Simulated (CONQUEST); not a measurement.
# Re: density-of-states run

- system: Re (P6₃/mmc, 4 atoms in the cell)
- method: Kohn-Sham DFT of a periodic cell, WC, PseudoDojo NC PBEsol, no spin polarisation (CONQUEST 1.3)

The structure derives from an entry of the Crystallography Open Database.

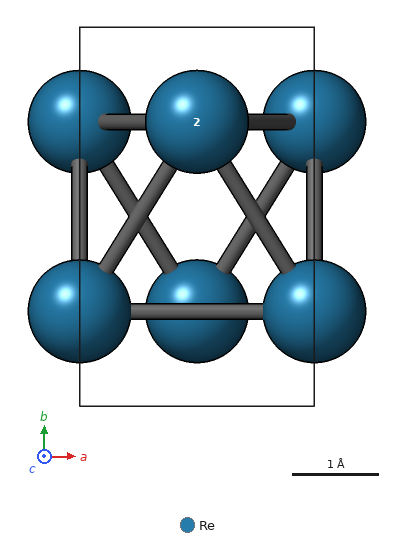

Fig. 1: The structure as given in the input (ball-and-stick view of the cell of the calculation, along the c axis; atoms are numbered from 1 in the order of the input).

Input:
```
IO.Title Re
IO.Coordinates coords.dat
IO.FractionalAtomicCoords F
IO.Iprint 2
IO.Iprint_init 1
General.NumberOfSpecies 1
General.PseudopotentialType hamann
General.FunctionalType 104
General.DifferentFunctional T
AtomMove.TypeOfRun static
AtomMove.FullStress T
Grid.GridCutoff 120
DM.SolutionMethod diagon
Diag.MPMesh T
Diag.GammaCentred T
Diag.MPMeshX 10
Diag.MPMeshY 6
Diag.MPMeshZ 6
Diag.kT 0.00036749
minE.SCTolerance 1e-6
SC.MaxIters 100
IO.AtomChargeOutput T
SC.KerkerPreCondition T
IO.writeDOS T
IO.write_proj_DOS T
IO.DumpChargeDensity T
IO.DumpTotPot T
%block ChemicalSpeciesLabel
1 186.210 Re
%endblock
```

Run on 1 thread of Intel Xeon @ 2.50GHz (Skylake/Cascade Lake), 16 GiB of memory available, shared host.

Command:
```bash
Conquest, then PostProcessCQ with the Process lines added to Conquest_input
```

Log:
```
Simulation cell dimensions:     5.2172 a0 x     8.4248 a0 x     9.0364 a0

      Atomic coordinates (a0)
         Atom         X         Y         Z  Species
            1    0.0000    6.3186    3.0121        1
            2    2.6086    6.3186    7.5303        1
            3    0.0000    2.1062    6.0243        1
            4    2.6086    2.1062    1.5061        1

         Monkhorst-Pack mesh:  10 x   6 x   6 gamma-centred
        This calculation includes non-local pseudopotentials,
         with a maximum core radius of      7.58451576

    Job title: Re
    Job to be run: static calculation

    Ground state search:
      Support functions represented with PAO basis
      1:1 PAO to SF mapping
      Non-spin-polarised electrons
      Solving for the K matrix using diagonalisation
      Using Fermi-Dirac smearing

    Integration grid size:     32 x   48 x   48

    Integration grid spacing:  0.163 a0 x 0.176 a0 x 0.188 a0

    Number of species:  1
    --------------------------------------------------------
    |   #  mass (au)  Charge (e)  SF Rad (a0)  NSF  Label  |
    --------------------------------------------------------
    |   1    186.210      15.000        7.907   19  Re     |
    --------------------------------------------------------
          SCF tolerance:                 0.00000100
          SCF iterations:               100

    The functional used will be GGA WC

           radial cut-off to be used is taken to be max PAO cut-off radius for this species:    7.584516

           greatest ang. mom. for making density from PAOs:  2
    Minimum blocs/proc is     1152. Maximum blocs/proc is     1152
    set_atom_dens: In set_atomic_density, electrons :      60.000000000000
 matrix_size & matrix_size_padH =           76          76

    Screened ion int: energy:    -251.482156878407 Ha

    new_SC_potl: Starting.  Tolerance:  0.10000E-05

    PulayMixSC: Starting Pulay mixing, A_up =  0.500 A_dn =  0.500
    PulayMixSC: Spin non-polarised calculation.
    PulayMixSC: with Kerker preconditioning, q0 =  0.100
          Harris-Foulkes Energy            :      -347.410694701146838 Ha
          GroundState Energy (E-(1/2)TS)   :      -347.410723703100359 Ha
          Free Energy (E-TS)               :      -347.410752705053937 Ha
          DFT Total Energy                 :      -347.364186703262703 Ha
          Total number of electrons        :        60.000000000001741
    PulayMixSC: Pulay iteration     1 residual:              0.19500E-02
          Harris-Foulkes Energy            :      -347.385481364926818 Ha
          GroundState Energy (E-(1/2)TS)   :      -347.385497379734943 Ha
          Free Energy (E-TS)               :      -347.385513394543011 Ha
          DFT Total Energy                 :      -347.381761725332240 Ha
          Total number of electrons        :        60.000021584228854
    PulayMixSC: Pulay iteration     2 residual:              0.65689E-03
          Harris-Foulkes Energy            :      -347.383236198578800 Ha
          GroundState Energy (E-(1/2)TS)   :      -347.383248645215076 Ha
          Free Energy (E-TS)               :      -347.383261091851409 Ha
          DFT Total Energy                 :      -347.383221087214110 Ha
          Total number of electrons        :        60.000037026820799
    PulayMixSC: Pulay iteration     3 residual:              0.13798E-03
          Harris-Foulkes Energy            :      -347.383225097739682 Ha
          GroundState Energy (E-(1/2)TS)   :      -347.383237337795379 Ha
          Free Energy (E-TS)               :      -347.383249577851132 Ha
          DFT Total Energy                 :      -347.383224799059064 Ha
          Total number of electrons        :        60.000043431692433
    PulayMixSC: Pulay iteration     4 residual:              0.71171E-05
          Harris-Foulkes Energy            :      -347.383224790849738 Ha
          GroundState Energy (E-(1/2)TS)   :      -347.383237058715622 Ha
          Free Energy (E-TS)               :      -347.383249326581563 Ha
          DFT Total Energy                 :      -347.383224789008977 Ha
          Total number of electrons        :        60.000043275351068
    PulayMixSC: Pulay iteration     5 residual:              0.22360E-05
          Harris-Foulkes Energy            :      -347.383225056290428 Ha
          GroundState Energy (E-(1/2)TS)   :      -347.383237330645670 Ha
          Free Energy (E-TS)               :      -347.383249605000913 Ha
          DFT Total Energy                 :      -347.383225056164690 Ha
          Total number of electrons        :        60.000043127434033
    PulayMixSC: Pulay iteration     6 residual:              0.15917E-06
    PulayMixSC: Reached SCF tolerance of  0.15917E-06 after      6 iterations
      | Number of electrons      =        60.000043
      |* band energy as 2Tr[K.H] =       -79.483216542508174 Ha
      |  screened ion-ion energy =      -251.482156878407409 Ha
      |  Ha correction           =         1.785257000730593 Ha
      |  XC correction           =       -18.203107882536997 Ha
      | GS Energy as E-(1/2)TS   =      -347.383237330645670 Ha
      | Free Energy as E-TS      =      -347.383249605000913 Ha
      |* Harris-Foulkes energy   =      -347.383225056290428 Ha
      |* DFT total energy        =      -347.383225056164690 Ha
      |  estimated accuracy      =        -0.000000000125738 Ha
    get_E_and_F: Change in energy during last step of electronic optimisation: -0.26544E-06

    BIBLIOGRAPHY: Please consider citing the following references in the conquest.bib file

    CONQUEST:         Bowler2002pt, Miyazaki2004, Nakata2020
    Basis:            Bowler2019
    DM:               Bowler:2006xr
    Pseudopotentials: Hamann2013, Bowler2019
    XC functional:    Wu2006

    Warnings written to file Conquest_warnings; please check
```

File coords.dat:
```
    5.2171558849     0.0000000000     0.0000000000
    0.0000000000     8.4247770088     0.0000000000
    0.0000000000     0.0000000000     9.0363790645
4
  0.0000000000   6.3185827566   3.0121263518 1 T T T
  2.6085779424   6.3185827566   7.5303158840 1 T T T
  0.0000000000   2.1061942522   6.0242527127 1 T T T
  2.6085779424   2.1061942522   1.5060631804 1 T T T
```

File PostProcessCQ.log:
```
CONQUEST charge density conversion and STM image simulation

D. R. Bowler (UCL) and A. Nakata (NIMS)

  Creating projected density of states (pDOS); also generating DOS

  Calculating density of states (DOS)
    Reading k-points from eigenvalues file, not setting from input file
    Fermi level:     -0.26621 Ha   (=    -7.244 eV)
  Reading bands between   -0.100E+13Ha and    0.100E+13Ha
  Bands     1 to    76 were written out by CONQUEST
  DOS lower limit set by user:     -0.86620 Ha
  DOS upper limit set by user:      0.13380 Ha
  Sigma set by user:     0.003000 Ha
  Dividing DOS into   501 bins of width     0.002048 Ha
 iDOS_low is    16.000000128001332
  DOS between      -0.878 Ha and Ef integrates to       28.000 electrons
  DOS between      -0.878 Ha and       0.146 Ha integrates to       50.043 electrons

  Calculating projected density of states (DOS)
    Resolving in l
    Producing pDOS for all atoms in cell
  Opening block file: hilbert_make_blk.dat
  Original run on        1 processors
  Results of integrating pDOS between      -0.878 and       0.146 Ha (electrons per atom).
       Atom       Total        l=0        l=1        l=2
          1       7.000      0.607      0.585      5.809
          2       7.000      0.607      0.585      5.809
          3       7.000      0.607      0.585      5.809
          4       7.000      0.607      0.585      5.809
  Integrated pDOS:      28.000 electrons
```

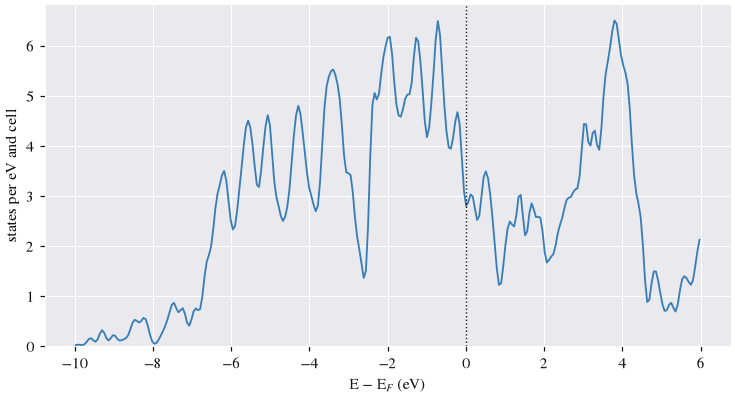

Fig. 2: Density of states from the levels on the mesh of the run, whose fine structure reflects that mesh, with energies from the Fermi level of the run. At the top of the window the curve may fall because the computed bands end.

Key numbers:

| quantity | value |
| --- | --- |
| outcome | converged |
| space group (tolerance 0.01 Å) | P6₃/mmc (194) |
| electrons treated | 60 |
| free energy | −9452.7798 eV |
| Fermi energy of the self-consistent step | −7.244 eV |
| gap on the k-point mesh | none (metallic) |
| wall time | 3.7 min |
| peak memory | 0.89 GiB |

Settings chosen away from the usual ones: SC.KerkerPreCondition set to T. Further notes kept with the run: read_and_write: Functional in input file differs to pseudopotential but proceeding: 104 -116133. Points of doubt noted for this run: potential of other functional. Spin–orbit coupling is left out, which matters for Re.
